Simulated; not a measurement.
CH2FNaSi: single-point calculation

CH2FNaSi, SMILES C=[Si](F)[Na], computed with RKS PBE-D4/def2-TZVPP.

The geometry is a minimum found at another level. The geometry comes from this level: PBE0-D4/def2-TZVP.

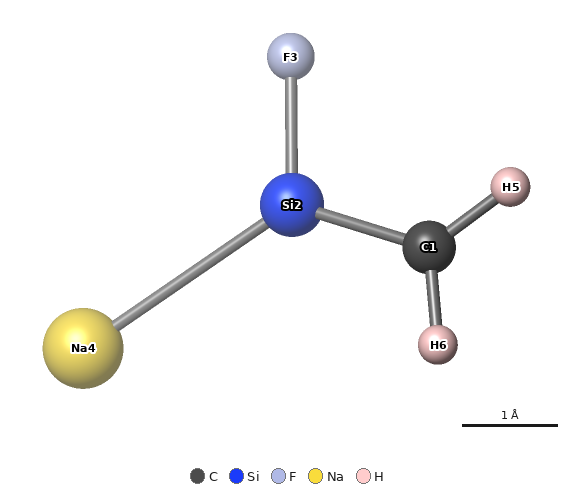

The structure as given in the input (ball-and-stick view, seen at a tilt; atoms are numbered from 1 in the order of the input). Sticks mark near contacts.

Input file
```yaml
crystal:
  periodic: [false, false, false]
  atoms:
    - {symbol: C, position_ang: [0.322750, 1.010199, 0.107453]}
    - {symbol: Si, position_ang: [-0.100574, -0.652771, 0.093216]}
    - {symbol: F, position_ang: [0.522021, -1.486774, 1.350374]}
    - {symbol: Na, position_ang: [-1.628390, -2.031022, -1.699666]}
    - {symbol: H, position_ang: [0.936110, 1.520047, 0.845020]}
    - {symbol: H, position_ang: [-0.051927, 1.640320, -0.696387]}
basis:
  gaussian: {orbitals: def2-TZVPP}
hamiltonian: {xc: pbe, dispersion: d4}
```

Hardware: 2 threads of Arm Neoverse V1, 23 GiB of memory available, shared host.

Command:
```bash
dft run in.yaml --threads 2 --pin off --events-out ev --progress --plain --max-ram 4352MiB
```

Log
```
Functional definition: PBE
  name "PBE"
  cite "Perdew, Burke & Ernzerhof, Phys. Rev. Lett. 77, 3865 (1996) doi:10.1103/PhysRevLett.77.3865"
  parent pbe
  parameter kappa = 0.804
  parameter beta = 0.06672455060314922
  exchange = pbe_x(kappa = kappa, mu = beta*pi^2/3)
  correlation = pbe_c(beta = beta)
1019 factors; their error is unknown
mean field evaluation 1: about -16055.1694 eV, gradient 8.2e1 eV
mean field evaluation 2: about -15882.9519 eV, gradient 1.7e2 eV
mean field evaluation 4: about -16070.1442 eV, gradient 2.3e1 eV
mean field evaluation 8: about -16071.4822 eV, gradient 4.5e-1 eV
mean field evaluation 16: about -16071.4595 eV, gradient 9.1e-5 eV
mean field -16071.45947983 eV, -590.6152422574 hartree, gradient 2.5e-5 eV, S^2 0.000000; 0 other end points of the search recorded, 0 dependent functions left out
reference -16071.45954093 eV, -590.6152445027 hartree; 21, 21 occupied and 143, 143 virtual orbitals, 1019 factors
Total energy: -16071.57517732 eV, -590.6194940616 hartree
```

Key numbers

```csv
quantity,value
outcome,converged
total energy,−16071.5752 eV
mean-field energy,−16071.4595 eV
dispersion energy,−0.1156 eV
SCF solution under orbital rotations,stable
wall time,1.8 s (CPU time 3.4 s)
peak memory,0.18 GiB
```
